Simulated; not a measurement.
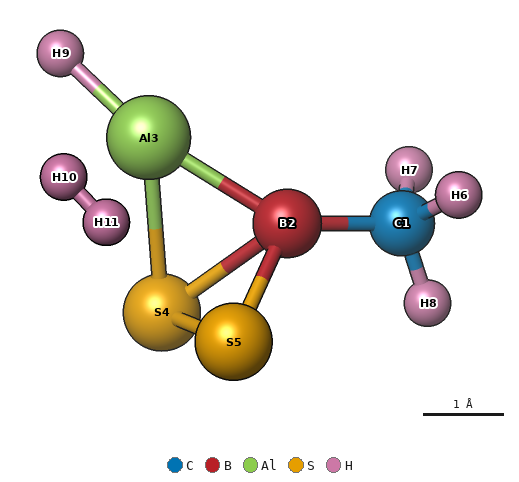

The input geometry (ball-and-stick view, seen at a tilt; atoms are numbered from 1 in the order of the input). Sticks mark near contacts.

Molecular dynamics, with input and output: CH6AlBS2 (part 1 of 3)

The run: molecular dynamics of CH6AlBS2. Method and program: RKS r2SCAN/6-31G*.

The geometry comes from this level: PBE0-D4/def2-TZVP. Figures and captions count atoms from 1; the log counts them from 0 in places.

What the program printed:
```
Functional definition: r2SCAN
  name "r2SCAN"
  cite "Furness, Kaplan, Ning, Perdew & Sun, J. Phys. Chem. Lett. 11, 8208 (2020) doi:10.1021/acs.jpclett.0c02405"
  cite "Furness, Kaplan, Ning, Perdew & Sun, J. Phys. Chem. Lett. 11, 9248 (2020) doi:10.1021/acs.jpclett.0c03077"
  parent r2scan
  parameter k0 = 0.174
  parameter k1 = 0.065
  parameter a1 = 4.9479
  exchange = r2scan_x(k0 = k0, k1 = k1, a1 = a1)
  correlation = r2scan_c
1204 factors; their error is unknown
mean field evaluation 1: about -30067.6064 eV, gradient 4.8e1 eV
mean field evaluation 2: about -30055.5311 eV, gradient 7.6e1 eV
mean field evaluation 4: about -30073.6169 eV, gradient 6.5e0 eV
mean field evaluation 8: about -30073.7450 eV, gradient 1.8e-1 eV
mean field evaluation 16: about -30073.6777 eV, gradient 2.8e-4 eV
mean field -30073.67769818 eV, -1105.1872707372 hartree, gradient 1.0e-5 eV, S^2 0.000000; 0 other end points of the search recorded, 0 dependent functions left out
the calculation of the forces begins
reference -30073.67771112 eV, -1105.1872712126 hartree; 31, 31 occupied and 68, 68 virtual orbitals, 1204 factors
md step     0: t =     0.00 fs  T =  1363.6 K  F+E_penalty+E_count = -30073.67769818 eV  E_kin = 1.938900 eV  (31 SCF iters)
these checks for a lower state are left out or cut short: starts, cluster_reference, orbital_swaps, neighbouring_geometries, increment
1204 factors; their error is unknown
mean field -30073.34223047 eV, -1105.1749425261 hartree, gradient 2.0e-5 eV, S^2 0.000000; 0 other end points of the search recorded, 0 dependent functions left out
the calculation of the forces begins
reference -30073.34224333 eV, -1105.1749429988 hartree; 31, 31 occupied and 68, 68 virtual orbitals, 1204 factors
md step     1: t =     2.00 fs  T =  1257.4 K  F+E_penalty+E_count = -30073.34223047 eV  E_kin = 1.787793 eV  (30 SCF iters)
[... from here on the SCF iterations and repeated set-up lines of each step are left out, up to the last step ...]
md step     2: t =     4.00 fs  T =  1106.9 K  F+E_penalty+E_count = -30073.13838055 eV  E_kin = 1.573879 eV  (31 SCF iters)
md step     3: t =     6.00 fs  T =  1010.5 K  F+E_penalty+E_count = -30073.07452683 eV  E_kin = 1.436795 eV  (33 SCF iters)
md step     4: t =     8.00 fs  T =   973.0 K  F+E_penalty+E_count = -30073.07328696 eV  E_kin = 1.383410 eV  (32 SCF iters)
md step     5: t =    10.00 fs  T =  1083.6 K  F+E_penalty+E_count = -30073.19722910 eV  E_kin = 1.540791 eV  (32 SCF iters)
md step     6: t =    12.00 fs  T =   935.5 K  F+E_penalty+E_count = -30072.84944470 eV  E_kin = 1.330090 eV  (31 SCF iters)
md step     7: t =    14.00 fs  T =   819.2 K  F+E_penalty+E_count = -30072.66024241 eV  E_kin = 1.164746 eV  (33 SCF iters)
md step     8: t =    16.00 fs  T =   962.8 K  F+E_penalty+E_count = -30073.10065731 eV  E_kin = 1.369021 eV  (31 SCF iters)
md step     9: t =    18.00 fs  T =  1076.7 K  F+E_penalty+E_count = -30073.01317829 eV  E_kin = 1.530983 eV  (31 SCF iters)
md step    10: t =    20.00 fs  T =  1016.8 K  F+E_penalty+E_count = -30073.01079883 eV  E_kin = 1.445702 eV  (31 SCF iters)
md step    11: t =    22.00 fs  T =  1004.6 K  F+E_penalty+E_count = -30072.86654174 eV  E_kin = 1.428403 eV  (31 SCF iters)
md step    12: t =    24.00 fs  T =  1092.0 K  F+E_penalty+E_count = -30072.73938154 eV  E_kin = 1.552694 eV  (32 SCF iters)
md step    13: t =    26.00 fs  T =  1218.2 K  F+E_penalty+E_count = -30073.05666976 eV  E_kin = 1.732133 eV  (31 SCF iters)
md step    14: t =    28.00 fs  T =  1245.3 K  F+E_penalty+E_count = -30073.05119126 eV  E_kin = 1.770639 eV  (32 SCF iters)
md step    15: t =    30.00 fs  T =  1292.6 K  F+E_penalty+E_count = -30073.04765148 eV  E_kin = 1.837861 eV  (32 SCF iters)
md step    16: t =    32.00 fs  T =  1400.2 K  F+E_penalty+E_count = -30073.19252640 eV  E_kin = 1.990906 eV  (31 SCF iters)
md step    17: t =    34.00 fs  T =  1442.2 K  F+E_penalty+E_count = -30073.14905859 eV  E_kin = 2.050613 eV  (31 SCF iters)
md step    18: t =    36.00 fs  T =  1441.3 K  F+E_penalty+E_count = -30073.13916973 eV  E_kin = 2.049293 eV  (32 SCF iters)
md step    19: t =    38.00 fs  T =  1339.7 K  F+E_penalty+E_count = -30072.71177735 eV  E_kin = 1.904881 eV  (31 SCF iters)
md step    20: t =    40.00 fs  T =  1387.3 K  F+E_penalty+E_count = -30072.67333093 eV  E_kin = 1.972481 eV  (32 SCF iters)
md step    21: t =    42.00 fs  T =  1608.3 K  F+E_penalty+E_count = -30072.92360858 eV  E_kin = 2.286724 eV  (32 SCF iters)
md step    22: t =    44.00 fs  T =  1549.7 K  F+E_penalty+E_count = -30072.99104799 eV  E_kin = 2.203472 eV  (31 SCF iters)
md step    23: t =    46.00 fs  T =  1484.2 K  F+E_penalty+E_count = -30073.02386980 eV  E_kin = 2.110284 eV  (31 SCF iters)
md step    24: t =    48.00 fs  T =  1397.3 K  F+E_penalty+E_count = -30072.72793230 eV  E_kin = 1.986795 eV  (33 SCF iters)
md step    25: t =    50.00 fs  T =  1514.5 K  F+E_penalty+E_count = -30072.75023980 eV  E_kin = 2.153348 eV  (32 SCF iters)
md step    26: t =    52.00 fs  T =  1457.6 K  F+E_penalty+E_count = -30072.83520215 eV  E_kin = 2.072488 eV  (32 SCF iters)
md step    27: t =    54.00 fs  T =  1756.2 K  F+E_penalty+E_count = -30072.84495156 eV  E_kin = 2.497048 eV  (33 SCF iters)
md step    28: t =    56.00 fs  T =  1803.3 K  F+E_penalty+E_count = -30072.93506074 eV  E_kin = 2.564015 eV  (31 SCF iters)
md step    29: t =    58.00 fs  T =  1694.4 K  F+E_penalty+E_count = -30072.53892323 eV  E_kin = 2.409166 eV  (32 SCF iters)
md step    30: t =    60.00 fs  T =  1639.1 K  F+E_penalty+E_count = -30072.28640898 eV  E_kin = 2.330545 eV  (33 SCF iters)
md step    31: t =    62.00 fs  T =  1558.9 K  F+E_penalty+E_count = -30072.36135677 eV  E_kin = 2.216593 eV  (31 SCF iters)
md step    32: t =    64.00 fs  T =  1717.6 K  F+E_penalty+E_count = -30072.45607577 eV  E_kin = 2.442130 eV  (33 SCF iters)
md step    33: t =    66.00 fs  T =  1969.5 K  F+E_penalty+E_count = -30072.67318820 eV  E_kin = 2.800420 eV  (33 SCF iters)
md step    34: t =    68.00 fs  T =  2027.7 K  F+E_penalty+E_count = -30072.83205160 eV  E_kin = 2.883071 eV  (32 SCF iters)
md step    35: t =    70.00 fs  T =  1853.8 K  F+E_penalty+E_count = -30072.55523320 eV  E_kin = 2.635800 eV  (32 SCF iters)
md step    36: t =    72.00 fs  T =  1525.9 K  F+E_penalty+E_count = -30072.25762389 eV  E_kin = 2.169548 eV  (33 SCF iters)
md step    37: t =    74.00 fs  T =  1305.2 K  F+E_penalty+E_count = -30072.08166971 eV  E_kin = 1.855820 eV  (32 SCF iters)
md step    38: t =    76.00 fs  T =  1163.4 K  F+E_penalty+E_count = -30071.88558906 eV  E_kin = 1.654237 eV  (31 SCF iters)
md step    39: t =    78.00 fs  T =  1526.0 K  F+E_penalty+E_count = -30072.42385063 eV  E_kin = 2.169827 eV  (31 SCF iters)
md step    40: t =    80.00 fs  T =  1516.4 K  F+E_penalty+E_count = -30072.39654940 eV  E_kin = 2.156172 eV  (33 SCF iters)
md step    41: t =    82.00 fs  T =  1372.1 K  F+E_penalty+E_count = -30072.09101344 eV  E_kin = 1.950874 eV  (31 SCF iters)
md step    42: t =    84.00 fs  T =  1588.0 K  F+E_penalty+E_count = -30072.18463539 eV  E_kin = 2.257944 eV  (32 SCF iters)
md step    43: t =    86.00 fs  T =  1646.7 K  F+E_penalty+E_count = -30072.37225918 eV  E_kin = 2.341409 eV  (31 SCF iters)
md step    44: t =    88.00 fs  T =  1682.0 K  F+E_penalty+E_count = -30072.45619435 eV  E_kin = 2.391633 eV  (33 SCF iters)
md step    45: t =    90.00 fs  T =  1844.3 K  F+E_penalty+E_count = -30072.67682093 eV  E_kin = 2.622365 eV  (31 SCF iters)
md step    46: t =    92.00 fs  T =  1812.7 K  F+E_penalty+E_count = -30072.55607545 eV  E_kin = 2.577476 eV  (31 SCF iters)
md step    47: t =    94.00 fs  T =  1824.5 K  F+E_penalty+E_count = -30072.41058122 eV  E_kin = 2.594223 eV  (31 SCF iters)
md step    48: t =    96.00 fs  T =  1727.8 K  F+E_penalty+E_count = -30072.45144760 eV  E_kin = 2.456624 eV  (30 SCF iters)
md step    49: t =    98.00 fs  T =  1393.2 K  F+E_penalty+E_count = -30072.19383860 eV  E_kin = 1.980927 eV  (31 SCF iters)
these checks for a lower state are left out or cut short: starts, cluster_reference, orbital_swaps, neighbouring_geometries, increment
1204 factors; their error is unknown
mean field -30072.27518449 eV, -1105.1357293099 hartree, gradient 1.3e-5 eV, S^2 0.000000; 0 other end points of the search recorded, 0 dependent functions left out
the calculation of the forces begins
reference -30072.27520029 eV, -1105.1357298903 hartree; 31, 31 occupied and 68, 68 virtual orbitals, 1204 factors
1204 factors; their error is unknown
mean field evaluation 416: about -30072.0888 eV, gradient 8.4e0 eV
mean field -30072.27518449 eV, -1105.1357293099 hartree, gradient 1.4e-5 eV, S^2 0.000000; 1 other end points of the search recorded, 0 dependent functions left out
the calculation of the forces begins
reference -30072.27520029 eV, -1105.1357298903 hartree; 31, 31 occupied and 68, 68 virtual orbitals, 1204 factors
md step    50: t =   100.00 fs  T =  1430.8 K  F+E_penalty+E_count = -30072.27518449 eV  E_kin = 2.034389 eV  (32 SCF iters)
```

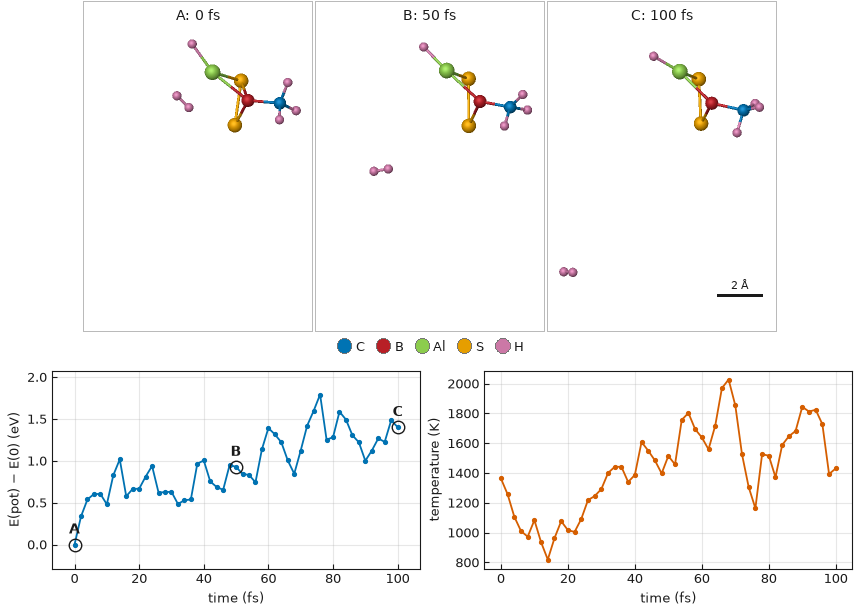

Frames of the molecular dynamics (ball-and-stick, seen at a tilt) above the curves, on which the letters mark them. The trajectory kept here has 51 frames over 100 fs. The temperature starts at 1364 K, ranges from 819 to 2028 K and averages 1629 K over the second half. The potential energy ends 1.403 eV above its first value. After an unweighted best fit of the last frame on the first, the root-mean-square displacement is 3.05 Å, and H11 has moved furthest (6.14 Å).

```
Total energy: -30072.27520029 eV, -1105.1357298903 hartree
Atom 0 at    -1.803281     0.830611     0.453426 Å, force     1.162322    -1.606267    -0.953128 eV/Å
Atom 1 at    -0.304364     0.580506     0.462927 Å, force     0.725767    -1.261065     0.961740 eV/Å
Atom 2 at     1.343741    -0.320328     1.365457 Å, force    -1.737833     0.545662    -1.183849 eV/Å
Atom 3 at     0.725002    -1.966790     0.044357 Å, force     0.030985    -0.594700    -0.166569 eV/Å
Atom 4 at     0.288656    -0.318789    -1.247886 Å, force    -0.029415     0.531584     0.658308 eV/Å
Atom 5 at    -1.663242     1.555677    -0.317155 Å, force    -0.964190     0.209247    -2.312985 eV/Å
Atom 6 at    -2.590059     1.233878     0.972617 Å, force    -1.108016     1.359751     2.987535 eV/Å
Atom 7 at    -2.163151    -0.200252     0.239618 Å, force    -0.057873     0.640999    -1.281502 eV/Å
Atom 8 at     2.526293    -0.058337     2.175418 Å, force     1.978250     0.174764     1.290419 eV/Å
Atom 9 at     5.216908     6.547358    -5.637102 Å, force     0.513009    -0.474108    -0.326764 eV/Å
Atom 10 at     4.736794     6.990805    -5.331242 Å, force    -0.513007     0.474132     0.326797 eV/Å
Dipole moment:    -0.124551     0.351293     0.438221 e Å
```

Trajectory as extended XYZ (Å, eV, eV/Å), 51 frames, from step=0 to step=50:
```
11
Properties=species:S:1:pos:R:3:forces:R:3 step=0 time_fs=0.0 energy=-30073.67770 temperature=1363.6
C    -1.9548    0.3508    0.0418    0.0343  -0.0291  -0.0073
B    -0.4227    0.0963   -0.1656    0.0001   0.1871   0.0907
Al    1.3368    0.2048    0.8724   -0.0178   0.1631   0.1563
S     0.4162   -1.8271    0.1501    0.0613  -0.4595   0.4945
S     0.2395   -0.8328   -1.6697   -0.0450   0.1262  -0.7174
H    -2.2294    1.2837   -0.4638   -0.0311   0.1177  -0.0624
H    -2.2243    0.4718    1.0936   -0.0440   0.0186   0.1383
H    -2.5689   -0.4459   -0.3872   -0.0941  -0.1015  -0.0526
H     2.3904    0.3689    2.0477    0.0627  -0.0310   0.0604
H     2.8286    0.2334   -0.5021   -0.1683  -0.0491  -0.1018
H     2.2540    0.0392   -0.9966    0.2420   0.0575   0.0013
11
Properties=species:S:1:pos:R:3:forces:R:3 step=1 time_fs=2.0 energy=-30073.34223 temperature=1257.4
C    -1.9552    0.3435    0.0439    0.1753   0.6861   3.6149
B    -0.4482    0.1089   -0.1661    0.8108  -0.1134  -0.0176
Al    1.3194    0.1960    0.8739    0.9445   0.3112   1.1232
S     0.4391   -1.8378    0.1349    0.1094  -0.4075   0.5345
S     0.2430   -0.8245   -1.6657   -0.3239   0.1931  -0.7424
H    -2.1987    1.2918   -0.3883   -0.5447   0.6748  -0.7275
H    -2.2212    0.4990    1.1902    0.6067  -0.3268  -2.0284
H    -2.5532   -0.4627   -0.2792   -1.0386  -0.8927  -0.8317
H     2.4956    0.3691    2.1326   -0.9255  -0.1618  -0.9805
H     2.6993    0.3504   -0.5881    0.9301   0.4371   0.8559
H     2.2373    0.0977   -1.1051   -0.7441  -0.4000  -0.8003
11
Properties=species:S:1:pos:R:3:forces:R:3 step=2 time_fs=4.0 energy=-30073.13838 temperature=1106.9
C    -1.9524    0.3427    0.0581   -0.9453  -0.0593   3.3370
B    -0.4720    0.1231   -0.1682    1.6720  -0.3131  -0.1707
Al    1.3058    0.1871    0.8746    1.4460   0.4335   1.3238
S     0.4662   -1.8490    0.1179    0.1329  -0.3900   0.5499
S     0.2471   -0.8166   -1.6627   -0.4502   0.2884  -0.7380
H    -2.2006    1.3093   -0.3433   -0.6591   0.3876  -0.8095
H    -2.1864    0.5004    1.1995    0.5508  -0.3055  -1.7604
H    -2.5641   -0.5125   -0.2155   -0.4617   0.1799  -0.6558
H     2.5586    0.3711    2.1789   -1.3293  -0.2141  -1.2719
H     2.6039    0.4850   -0.6312   -0.2711  -0.4002  -0.7012
H     2.1854    0.1333   -1.2514    0.3151   0.3927   0.8968
11
Properties=species:S:1:pos:R:3:forces:R:3 step=3 time_fs=6.0 energy=-30073.07453 temperature=1010.5
C    -1.9560    0.3452    0.0872   -1.7064  -0.2656   0.3310
B    -0.4912    0.1365   -0.1711    2.1635  -0.4115  -0.3989
Al    1.2952    0.1802    0.8765    1.5103   0.4808   1.2040
S     0.4928   -1.8600    0.1030    0.1847  -0.3352   0.5566
S     0.2519   -0.8085   -1.6599   -0.6916   0.2917  -0.7713
H    -2.2320    1.3414   -0.3315   -0.3295  -0.7799  -0.3009
H    -2.1213    0.4826    1.1487   -0.0347   0.0711   0.6078
H    -2.5891   -0.5483   -0.1813    0.2158   1.1709  -0.3703
H     2.5614    0.3715    2.1666   -1.3578  -0.2264  -1.2294
H     2.4955    0.6007   -0.7003   -0.2832  -0.6832  -1.0565
H     2.1466    0.1812   -1.3682    0.3289   0.6874   1.4277
11
Properties=species:S:1:pos:R:3:forces:R:3 step=4 time_fs=8.0 energy=-30073.07329 temperature=973.0
C    -1.9643    0.3498    0.1161   -1.4439  -0.1300  -2.8715
B    -0.5043    0.1446   -0.1748    2.2963  -0.4094  -0.5750
Al    1.2849    0.1718    0.8814    1.0258   0.3898   0.8442
S     0.5156   -1.8713    0.0917    0.2383  -0.2481   0.5625
S     0.2581   -0.7994   -1.6584   -1.0957   0.1351  -0.8199
H    -2.2648    1.3567   -0.3218   -0.0648  -1.2772   0.0650
H    -2.0535    0.4764    1.1209   -0.5591   0.4052   3.3513
H    -2.5966   -0.5375   -0.1747    0.2132   1.1411  -0.1493
H     2.4985    0.3638    2.0993   -0.9701  -0.1790  -0.8799
H     2.3707    0.6924   -0.8027    0.3970  -0.0438  -0.1320
H     2.1289    0.2592   -1.4239   -0.0370   0.2163   0.6046
11
Properties=species:S:1:pos:R:3:forces:R:3 step=5 time_fs=10.0 energy=-30073.19723 temperature=1083.6
C    -1.9728    0.3547    0.1289   -0.2566   1.2319   0.3978
B    -0.5080    0.1511   -0.1786    2.1848  -0.3050  -0.5854
Al    1.2751    0.1632    0.8908   -0.1550   0.1514  -0.1600
S     0.5381   -1.8817    0.0833    0.2462  -0.1763   0.5718
S     0.2658   -0.7884   -1.6580   -1.3562  -0.0741  -0.8415
H    -2.3023    1.3290   -0.3083    0.0036  -0.6324   0.0538
H    -1.9923    0.5007    1.2101   -0.6286  -0.1057   0.2106
H    -2.5783   -0.4681   -0.1898   -0.8117  -0.4506  -0.2249
H     2.3933    0.3506    1.9966    0.1188  -0.0108   0.1104
H     2.2737    0.7957   -0.9150    1.0923   1.7120   1.8755
H     2.1240    0.3414   -1.4364   -0.4377  -1.3405  -1.4082
11
Properties=species:S:1:pos:R:3:forces:R:3 step=6 time_fs=12.0 energy=-30072.84944 temperature=935.5
C    -1.9806    0.3630    0.1391    1.4724   1.2883   2.8647
B    -0.5013    0.1566   -0.1838    1.6161  -0.1481  -0.4433
Al    1.2648    0.1536    0.9019   -2.0531  -0.1407  -2.1840
S     0.5619   -1.8908    0.0778    0.1934  -0.1106   0.4645
S     0.2705   -0.7743   -1.6584   -1.2320  -0.2346  -0.8089
H    -2.3452    1.2679   -0.3024   -0.2078   0.9590  -0.3304
H    -1.9347    0.5372    1.2958   -0.9675  -0.5098  -1.9147
H    -2.5823   -0.4089   -0.2045   -1.5154  -1.7990  -0.2368
H     2.2829    0.3317    1.8913    2.1457   0.3301   2.0888
H     2.2219    0.9608   -0.9683    0.5023  -0.2794  -0.1722
H     2.1299    0.3721   -1.4926    0.0459   0.6449   0.6721
11
Properties=species:S:1:pos:R:3:forces:R:3 step=7 time_fs=14.0 energy=-30072.66024 temperature=819.2
C    -1.9848    0.3756    0.1594    0.7294  -0.1887   1.6438
B    -0.4875    0.1565   -0.1914    0.6718   0.0011  -0.2505
Al    1.2514    0.1386    0.9111   -2.7471  -0.2736  -2.8909
S     0.5852   -1.8992    0.0721    0.1304  -0.1027   0.3153
S     0.2711   -0.7598   -1.6610   -1.0562  -0.4011  -0.7403
H    -2.3838    1.2478   -0.3265    0.0302   1.0653  -0.1028
H    -1.9157    0.5561    1.3114   -1.1404  -0.4686  -1.9169
H    -2.6466   -0.4032   -0.2198   -0.1314  -0.5268   0.6358
H     2.2423    0.3311    1.8628    2.9978   0.5175   2.8619
H     2.1768    1.1023   -1.0315    0.5019  -1.2080  -0.7162
H     2.1538    0.4218   -1.5165    0.0136   1.5856   1.1608
11
Properties=species:S:1:pos:R:3:forces:R:3 step=8 time_fs=16.0 energy=-30073.10066 temperature=962.8
C    -1.9883    0.3850    0.1848   -0.3712   0.0585  -1.4484
B    -0.4726    0.1541   -0.1990   -0.3193   0.1665   0.0301
Al    1.2361    0.1221    0.9188   -0.7259   0.0980  -0.8205
S     0.6058   -1.9063    0.0666    0.0910  -0.1557   0.1757
S     0.2734   -0.7448   -1.6634   -0.9141  -0.5205  -0.6626
H    -2.4192    1.2754   -0.3724    0.8034  -0.2940   0.8414
H    -1.9521    0.5586    1.2734   -0.9626  -0.0861  -0.3360
H    -2.7046   -0.3936   -0.2078    0.7244   0.1478   0.9740
H     2.3086    0.3574    1.9431    1.0872   0.1618   0.9649
H     2.1649    1.2022   -1.1212    0.5017  -0.1933   0.0026
H     2.1738    0.5267   -1.4932    0.0853   0.6169   0.2788
```

The run behind this (11 atoms in its input) needed 1.7 min on 4 threads of Arm Neoverse V2. Launch command: `dft run in.yaml --threads 4 --pin off --events-out ev --progress --plain --max-ram 10444MiB`. The host was shared with other jobs. The program was a development build.
